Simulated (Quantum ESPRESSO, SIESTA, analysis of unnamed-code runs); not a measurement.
# V_F in MgF2 (P4_2/mnm): how far do the levels depend on the basis, the mesh and the program? (SIESTA and Quantum ESPRESSO), part 2 of 6

Question: at which Fermi levels does V_F in MgF2 (P4_2/mnm) change its charge, and how much of the answer depends on the basis, the mesh and the program? The model is a cell of 72 host atoms with 1 F taken out.

SIESTA and Quantum ESPRESSO ; SIESTA numerical-orbital DFT, PBEsol, DZP basis, PseudoDojo 0.4.1 potentials converted to PSML; charged supercells in a uniform background, point-charge correction with alignment at far sites.

So far. Step 2 (Band edges): The gap at this level is 6.66 eV.

**3. Relaxing each charge state**

Level of this step: SIESTA numerical-orbital DFT, PBEsol, DZP basis, PseudoDojo 0.4.1 potentials converted to PSML; relaxation of all atoms of a defect supercell (SIESTA).

Each state starts from the atoms near the defect displaced at random, so that no symmetry of the ideal site is imposed. An odd electron count needs spin polarisation, and the total moment is held fixed to keep the state apart from its neighbours in spin. Basis functions without a nucleus stand at the vacant site, for electrons that may collect there. Charge 0 is shown in full.

Input file defect.fdf:

```
SystemName                      Mg24F47
SystemLabel                     defect
NumberOfSpecies                 3
NumberOfAtoms                   72
%block ChemicalSpeciesLabel
  1   12 Mg
  2    9 F
  3   -9 F_ghost
%endblock ChemicalSpeciesLabel
LatticeConstant                 1.0 Ang
%block LatticeVectors
     9.236844000     0.000000000     0.000000000
     0.000000000     9.236844000     0.000000000
     0.000000000     0.000000000     9.294456000
%endblock LatticeVectors
AtomicCoordinatesFormat         Fractional
%block AtomicCoordinatesAndAtomicSpecies
     0.250000000     0.250000000     0.166666667  1
     0.000000000     0.000000000     0.000000000  1
     0.347931610     0.347931610     0.000000000  2
     0.402068390     0.097931610     0.166666667  2
     0.152068390     0.152068390     0.000000000  2
     0.097931610     0.402068390     0.166666667  2
     0.250771562     0.248553793     0.494873017  1
     0.000000000     0.000000000     0.333333333  1
     0.350213880     0.352767265     0.334170354  2
     0.402068390     0.097931610     0.500000000  2
     0.152068390     0.152068390     0.333333333  2
     0.102382400     0.398987713     0.499960439  2
     0.250000000     0.250000000     0.833333333  1
     0.000000000     0.000000000     0.666666667  1
     0.350826492     0.343360541     0.666829013  2
     0.402068390     0.097931610     0.833333333  2
     0.152068390     0.152068390     0.666666667  2
     0.097931610     0.402068390     0.833333333  2
     0.255125691     0.748260539     0.166723430  1
     0.000000000     0.500000000     0.000000000  1
     0.347931610     0.847931610     0.000000000  2
     0.401642439     0.593347807     0.163836684  2
     0.152068390     0.652068390     0.000000000  2
     0.097931610     0.902068390     0.166666667  2
     0.246460804     0.753977690     0.500970557  1
    -0.002284010     0.497401556     0.329195838  1
     0.343324018     0.848089075     0.330514193  2
     0.155123943     0.656401615     0.332249924  2
     0.096708702     0.897213873     0.497953672  2
     0.249809455     0.750175973     0.838706705  1
    -0.002677968     0.499303008     0.671290182  1
     0.346472060     0.852983079     0.665388530  2
     0.398408179     0.598786833     0.837204460  2
     0.157118676     0.650608298     0.667948804  2
     0.097931610     0.902068390     0.833333333  2
     0.750000000     0.250000000     0.166666667  1
     0.500000000     0.000000000     0.000000000  1
     0.847931610     0.347931610     0.000000000  2
     0.902068390     0.097931610     0.166666667  2
     0.652068390     0.152068390     0.000000000  2
     0.603257072     0.402378918     0.165753280  2
     0.750000000     0.250000000     0.500000000  1
     0.498578400     0.000469718     0.338503023  1
     0.847931610     0.347931610     0.333333333  2
     0.902068390     0.097931610     0.500000000  2
     0.652068390     0.152068390     0.333333333  2
     0.597353828     0.401202883     0.494720794  2
     0.750000000     0.250000000     0.833333333  1
     0.504971310    -0.001498890     0.668187250  1
     0.847931610     0.347931610     0.666666667  2
     0.902068390     0.097931610     0.833333333  2
     0.652068390     0.152068390     0.666666667  2
     0.599673736     0.397193170     0.834904332  2
     0.750000000     0.750000000     0.166666667  1
     0.500000000     0.500000000     0.000000000  1
     0.847931610     0.847931610     0.000000000  2
     0.902068390     0.597931610     0.166666667  2
     0.652068390     0.652068390     0.000000000  2
     0.597931610     0.902068390     0.166666667  2
     0.751182912     0.753662812     0.496217515  1
     0.504753999     0.499472439     0.335851962  1
     0.847931610     0.847931610     0.333333333  2
     0.902068390     0.597931610     0.500000000  2
     0.653461063     0.648431198     0.337069418  2
     0.594444502     0.898194677     0.498547512  2
     0.750000000     0.750000000     0.833333333  1
     0.501894769     0.498796705     0.661771387  1
     0.847931610     0.847931610     0.666666667  2
     0.902068390     0.597931610     0.833333333  2
     0.653472852     0.646856076     0.667065380  2
     0.597931610     0.902068390     0.833333333  2
     0.402068390     0.597931610     0.500000000  3
%endblock AtomicCoordinatesAndAtomicSpecies
%block kgrid.MonkhorstPack
    1   0   0  0.25
    0   1   0  0.25
    0   0   1  0.25
%endblock kgrid.MonkhorstPack
XC.Functional                   GGA
XC.Authors                      PBEsol
PAO.BasisSize                   DZP
PAO.EnergyShift                 0.005 Ry
Mesh.Cutoff                     300 Ry
Spin                            polarized
%block DM.InitSpin
    25   0.200
    34   0.200
    47   0.200
    61   0.200
    67   0.200
%endblock DM.InitSpin
Spin.Fix                        true
Spin.Total                      1.0
OccupationFunction              FD
ElectronicTemperature           0.01 eV
MaxSCFIterations                150
SCF.MustConverge                true
SCF.Mixer.Method                Pulay
SCF.Mixer.Weight                0.1
SCF.Mixer.History               10
SCF.DM.Tolerance                3.0e-4
SCF.H.Tolerance                 3.0e-3 eV
WriteForces                     true
Charge.Mulliken                 end
SaveRho                         true
SaveElectrostaticPotential      true
Charge.Hirshfeld                end
Charge.Voronoi                  end
MD.TypeOfRun                    Broyden
MD.Steps                        90
MD.MaxForceTol                  0.04 eV/Ang
MD.MaxDispl                     0.15 Ang
WriteCoorStep                   true
AtomCoorFormatOut               Fractional
%block Geometry.Constraints
  atom [72]
%endblock Geometry.Constraints
```

Launch:

```sh
$ OMP_NUM_THREADS=1 siesta defect.fdf > defect.out
```

Log:

```text
Version         : 5.4.2

                           ***********************
                           *  WELCOME TO SIESTA  *
                           ***********************

[...]
reinit: Reading from file defect.fdf

reinit: -----------------------------------------------------------------------
reinit: System Name: Mg24F47
reinit: -----------------------------------------------------------------------
reinit: System Label: defect
reinit: -----------------------------------------------------------------------

[...]
initatom: Reading input for the pseudopotentials and atomic orbitals ----------
Species number:   1 Atomic number:   12 Label: Mg
Species number:   2 Atomic number:    9 Label: F
Species number:   3 Atomic number:   -9 Label: F_ghost (floating PAOs)

[... pseudopotential checks and orbital generation ...]

prinput: Basis input

PAO.BasisType split

%block ChemicalSpeciesLabel
    1   12 Mg                      # Species index, atomic number, species label
    2    9 F                       # Species index, atomic number, species label
    3   -9 F_ghost                 # Species index, atomic number, species label
%endblock ChemicalSpeciesLabel

%block PAO.Basis                 # Define Basis set
# WARNING: This information might be incomplete!
Mg                    4                    # Species label, number of l-shells
 n=2   0   1                         # n, l, Nzeta
   2.491
   1.000
 n=3   0   2                         # n, l, Nzeta
   7.764      5.512
   1.000      1.000
 n=2   1   1                         # n, l, Nzeta
   2.793
   1.000
 n=3   1   1                         # n, l, Nzeta
   7.764
   1.000
F                     2                    # Species label, number of l-shells
 n=2   0   2                         # n, l, Nzeta
   3.462      2.100
   1.000      1.000
 n=2   1   2 P   1                   # n, l, Nzeta, Polarization, NzetaPol
   4.300      2.583
   1.000      1.000
F_ghost               2                    # Species label, number of l-shells
 n=2   0   2                         # n, l, Nzeta
   3.462      2.100
   1.000      1.000
 n=2   1   2 P   1                   # n, l, Nzeta, Polarization, NzetaPol
   4.300      2.583
   1.000      1.000
%endblock PAO.Basis

prinput: ----------------------------------------------------------------------

coor:   Atomic-coordinates input format  =     Fractional

[...]
siesta: System type = bulk

initatomlists: Number of atoms, orbitals, and projectors:     72   840   803

[... echo of the settings ...]

siesta: k-grid: Number of k-points = 1
siesta: k-points from Monkhorst-Pack grid
siesta: k-cutoff (effective) =     4.618 Ang
siesta: k-point supercell and displacements
siesta: k-grid:     1     0     0      0.250
siesta: k-grid:     0     1     0      0.250
siesta: k-grid:     0     0     1      0.250

diag: Algorithm                                     = D&C
diag: Absolute tolerance                            =  0.100E-15
diag: Orthogonalization factor                      =  0.100E-05

superc: Internal auxiliary supercell:     3 x     3 x     3  =      27
superc: Number of atoms, orbitals, and projectors:   1944  22680  21681

siesta: Constraint (1): pos
  [ 72 ]

                     ====================================
                        Begin Broyden opt. move =      0
                     ====================================

[...]
superc: Internal auxiliary supercell:     3 x     3 x     3  =      27
superc: Number of atoms, orbitals, and projectors:   1944  22680  21681

outcell: Unit cell vectors (Ang):
        9.236844    0.000000    0.000000
        0.000000    9.236844    0.000000
        0.000000    0.000000    9.294456

outcell: Cell vector modules (Ang)   :    9.236844    9.236844    9.294456
outcell: Cell angles (23,13,12) (deg):     90.0000     90.0000     90.0000
outcell: Cell volume (Ang**3)        :    792.9964
[...]
Initializing Density Matrix...

[...]
DM filled with atomic data (user-defined):

InitMesh: MESH = 100 x 100 x 100 = 1000000
InitMesh: Mesh cutoff (required, used) =   300.000   319.929 Ry

[...]
iscf     Eharris(eV)        E_KS(eV)     FreeEng(eV)     dDmax     Ef_up Ef_dn(eV) dHmax(eV)
   scf:    1   -70181.083927   -70227.076853   -70227.076853  0.831614 -2.275663 -3.620700  5.226520
[...]
scf:    2   -70243.283127   -70235.491937   -70235.491937  0.034592 -2.230994 -3.606939  4.318637
[...]
scf:    3   -70252.141601   -70247.772749   -70247.772749  0.122567 -1.938119 -4.189287  2.251976
[...]
scf:    4   -70248.004340   -70247.928340   -70247.928340  0.017273 -2.029043 -3.159213  1.392385
[...]
scf:    5   -70248.053893   -70247.998697   -70247.998697  0.011422 -2.005214 -3.438371  0.468465
[...]
scf:    6   -70248.000507   -70248.000001   -70248.000001  0.003359 -2.015053 -3.323955  0.256436
[...]
scf:    7   -70247.999628   -70247.999833   -70247.999833  0.001047 -2.016477 -3.378696  0.356584
[...]
scf:    8   -70248.000477   -70248.000190   -70248.000190  0.001762 -2.007268 -3.236994  0.073524
[...]
scf:    9   -70248.000265   -70248.000241   -70248.000241  0.000552 -2.002621 -3.213841  0.012510
[...]
scf:   10   -70248.000241   -70248.000241   -70248.000241  0.000077 -2.002994 -3.210892  0.004961
[...]
scf:    1   -70248.364776   -70248.344274   -70248.344274  0.007278 -2.002694 -3.190513  0.013778
[...]
scf:    2   -70248.344175   -70248.344278   -70248.344278  0.000619 -2.002622 -3.192049  0.020266
[...]
scf:    3   -70248.344355   -70248.344332   -70248.344332  0.000336 -2.002678 -3.191348  0.002947
[...]
scf:    4   -70248.344336   -70248.344334   -70248.344334  0.000052 -2.002741 -3.191831  0.001599
     spin moment: {S} , |S| = {        0.0        0.0    1.00000 }     1.00000

SCF Convergence by DM+H criterion
[...]
SCF cycle converged after 4 iterations

[...]
siesta: E_KS(eV) =           -70248.3443

siesta: Atomic forces (eV/Ang):
     1    0.000033   -0.013821   -0.000323
     2   -0.005337    0.005136    0.003201
     3   -0.003861   -0.000801    0.003567
     4    0.006258   -0.010899   -0.005062
     5   -0.001085   -0.006157   -0.001132
     6    0.001311   -0.006538   -0.000182
     7   -0.001375   -0.004733    0.005807
     8   -0.008818   -0.000324    0.013859
     9   -0.004029   -0.010690   -0.003604
    10   -0.002639    0.004258   -0.004700
[...]
68    0.004545    0.000948   -0.005771
    69   -0.003985    0.006144    0.000497
    70   -0.023745    0.026421    0.003747
    71   -0.005111    0.001374   -0.002114
    72   -0.007639    0.007552    0.000317
   Tot   -0.168443    0.137976    0.031823
   Max    0.037486
   Res    0.009998    sqrt( Sum f_i^2 / 3N )
   Max    0.037486    constrained

Stress tensor Voigt[x,y,z,yz,xz,xy] (kbar):       -0.28        0.03       -2.99       -0.10       -0.14       -1.35
[...]
outcoor: Relaxed atomic coordinates (fractional):
    0.24990919    0.24999943    0.16653834   1       1  Mg
    0.00018919   -0.00026322   -0.00016032   1       2  Mg
    0.34843025    0.34724447   -0.00021802   2       3  F
    0.40238744    0.09835346    0.16696518   2       4  F
    0.15210439    0.15195523   -0.00013548   2       5  F
    0.09789888    0.40191816    0.16646839   2       6  F
    0.25028675    0.24984953    0.49975097   1       7  Mg
    0.00041153   -0.00033258    0.33269628   1       8  Mg
    0.34791515    0.34827059    0.33281060   2       9  F
    0.40261571    0.09790196    0.50014199   2      10  F
    0.15245657    0.15175353    0.33319740   2      11  F
    0.09813829    0.40164621    0.50007140   2      12  F
    0.25009343    0.24940053    0.83294001   1      13  Mg
    0.00001695   -0.00024454    0.66681357   1      14  Mg
    0.34953213    0.34591288    0.66663743   2      15  F
    0.40246678    0.09774573    0.83383493   2      16  F
[...]
0.25024326    0.74960278    0.16688893   1      19  Mg
    0.00008188    0.49991740   -0.00003899   1      20  Mg
[...]
0.25061777    0.74935663    0.50022658   1      25  Mg
    0.00024858    0.49977629    0.33300599   1      26  Mg
[...]
0.50056530    0.49929953   -0.00034529   1      55  Mg
[...]
0.75057282    0.74979954    0.49998180   1      60  Mg
    0.50051375    0.49988930    0.33119063   1      61  Mg
[...]
0.59682316    0.90037270    0.50037496   2      65  F
    0.75030444    0.74985314    0.83322312   1      66  Mg
    0.50002484    0.49968273    0.66802675   1      67  Mg
    0.84737637    0.84825995    0.66686636   2      68  F
    0.90271565    0.59794949    0.83337710   2      69  F
    0.65379762    0.65026207    0.66691565   2      70  F
    0.59799359    0.90167490    0.83352694   2      71  F
    0.40206839    0.59793161    0.50000000   3      72  F_ghost

[...]
siesta: Final energy (eV):
siesta:  Band Struct. =  -16508.227339
siesta:       Kinetic =   42926.750419
siesta:       Hartree =   22893.815355
[...]
siesta:         Exch. =  -11339.042934
siesta:         Corr. =    -755.221971
[...]
siesta:   Exch.-corr. =  -12094.264905
siesta:  Ion-electron =  -90623.813671
siesta:       Ion-ion =  -33350.831533
[...]
siesta:         Total =  -70248.344334
siesta:      Fermi_up =      -2.002741
siesta:      Fermi_dn =      -3.191831

siesta: Stress tensor (static) (eV/Ang**3):
siesta:    -0.000173   -0.000842   -0.000087
siesta:    -0.000842    0.000020   -0.000063
siesta:    -0.000087   -0.000063   -0.001864

siesta: Cell volume =        792.996360 Ang**3

siesta: Pressure (static):
siesta:                Solid            Molecule  Units
siesta:           0.00000732          0.00000617  Ry/Bohr**3
siesta:           0.00067221          0.00056677  eV/Ang**3
siesta:           1.07700383          0.90806054  kBar

[...]
mulliken: Qtot =      285.000

[...]
mulliken: Qtot =      284.000

Mulliken Atomic Populations:
Atom #   charge [q] valence [e]      Sz [e]  Species
     1     1.194514    8.805486    0.003833  Mg
     2     1.199213    8.800787   -0.001222  Mg
     3    -0.598028    7.598028    0.000184  F
     4    -0.598533    7.598533    0.000296  F
     5    -0.598498    7.598498    0.000064  F
     6    -0.599296    7.599296    0.000227  F
     7     1.217272    8.782728   -0.016753  Mg
     8     1.194169    8.805831    0.003940  Mg
     9    -0.590126    7.590126    0.004952  F
    10    -0.598215    7.598215    0.000304  F
    11    -0.598543    7.598543    0.000189  F
    12    -0.595607    7.595607    0.001649  F
    13     1.194362    8.805638    0.003682  Mg
    14     1.193807    8.806193    0.004008  Mg
    15    -0.590640    7.590640    0.004681  F
    16    -0.599620    7.599620    0.000304  F
[...]
19     1.210990    8.789010   -0.013380  Mg
    20     1.196199    8.803801    0.001968  Mg
[...]
25     0.948602    9.051398    0.335597  Mg
    26     1.195752    8.804248   -0.000569  Mg
[...]
55     1.192894    8.807106    0.010668  Mg
[...]
60     1.215591    8.784409   -0.016455  Mg
    61     0.996977    9.003023    0.273229  Mg
[...]
65    -0.594494    7.594494    0.001766  F
    66     1.194477    8.805523    0.003749  Mg
    67     0.994369    9.005631    0.276619  Mg
    68    -0.599123    7.599123    0.000185  F
    69    -0.598982    7.598982    0.000303  F
    70    -0.589742    7.589742    0.005048  F
    71    -0.598379    7.598379    0.000234  F
    72     6.916783    0.083217    0.068024  F_ghost
 Total     7.000000                1.000000

[...]
Job completed
```

The steps and moves of this run count from the displaced start.

Step by step:

```
step  energy less that of the first step (eV)  largest force (eV/Å)
   0                                   0.0000                0.9760
   1                                  -0.1744                0.5625
   2                                  -0.3043                0.2231
   3                                  -0.3251                0.1442
   4                                  -0.3333                0.0919
   5                                  -0.3409                0.0633
   6                                  -0.3441                0.0511
```

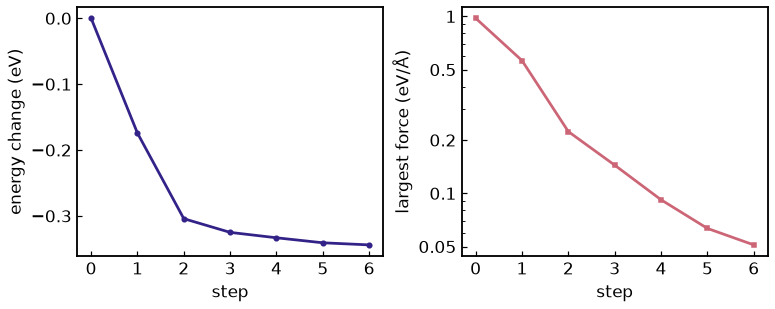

Energy and largest force along the relaxation.

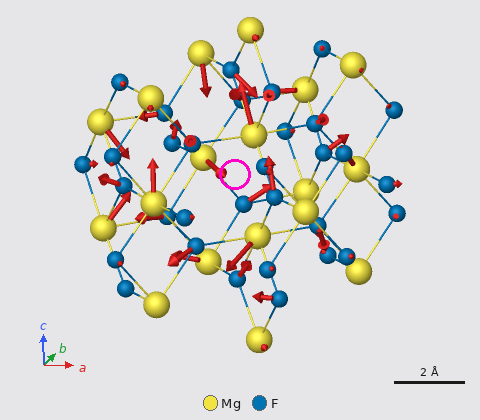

Displacements in the relaxation near the centre, exaggerated; the longest in the cell stands for 0.06 Å. A ring marks the centre wherever it is empty.

The atoms that moved most (Å):

```
atom      dx      dy      dz  length
Mg67  -0.016   0.008   0.058   0.061
Mg25   0.039  -0.043  -0.007   0.059
Mg61  -0.038   0.003  -0.044   0.058
 F28  -0.024  -0.045   0.008   0.052
Mg60  -0.005  -0.036   0.035   0.050
Mg43   0.014  -0.007  -0.047   0.050
Mg31   0.030   0.003  -0.039   0.050
  F9  -0.020  -0.042  -0.013   0.048
```

Neighbours of the ideal centre at the end:

```
atom  distance (Å)
Mg25         1.978
Mg67         2.020
Mg61         2.027
 F47         2.540
 F34         2.813
 F28         2.822
  F9         2.825
 F27         2.834
 F64         2.835
 F70         2.837
 F15         2.838
 F32         2.845
```

Energies on the run's own zero. States near gap, by row:

```
spin  k  band  energy (eV)  filled by count
  up  0   281       -9.322                1
  up  0   282        -9.31                1
  up  0   283       -9.295                1
  up  0   284       -9.106                1
  up  0   285       -4.018                1
  up  0   286       -1.522                0
  up  0   287      -0.6099                0
  up  0   288      -0.5932                0
  up  0   289      -0.0353                0
down  0   280        -9.37                1
down  0   281       -9.318                1
down  0   282       -9.305                1
down  0   283       -9.291                1
down  0   284       -9.102                1
down  0   285       -2.621                0
down  0   286       -1.341                0
down  0   287      -0.5414                0
down  0   288      -0.5044                0
```

The states that were run, at one point at (¼, ¼, ¼), on 1 MPI rank of Arm Neoverse V2, shared host:

```
charge  moment (μB)    outcome  structures computed  largest displacement of a host atom from its site (Å)  lowest empty less highest filled level (eV)
     0            1  converged                    7                                                   0.03                                         1.40
    −1            0  converged                   11                                                   0.26                                         2.17
    +1            0  converged                   12                                                   0.24                                         6.60
```

Against the host's sites the lattice moves most at charge −1 (0.26 Å); the smallest move among the states is 0.03 Å.

(Continued in part 3 of 6.)

[Logs are printed without paths, hosts, clocks, repeated set-up lines and the standing remarks that a program may print on its own settings, such as how far it seeks lower states.]

[Hosts, paths, dates, database ids (printed as entryN), source tags and the programs' standing remarks are cut or masked in the printed files.]

[For some hosts the program warned that the k-mesh of the response run may be too coarse for force constants and the static dielectric constant; such warnings are not shown here.]

[Charge tables in the logs are Mulliken or Hirshfeld populations, whose sizes and signs can differ; where basis functions stand at a vacancy, SIESTA counts their charge against the missing atom's valence.]

[In relaxation paths of CP2K, step 0 can be the structure after the first move, since the trajectory file begins there, and the last row can be the final structure solved once more.]

[This study's Quantum ESPRESSO runs used version 7.5.]
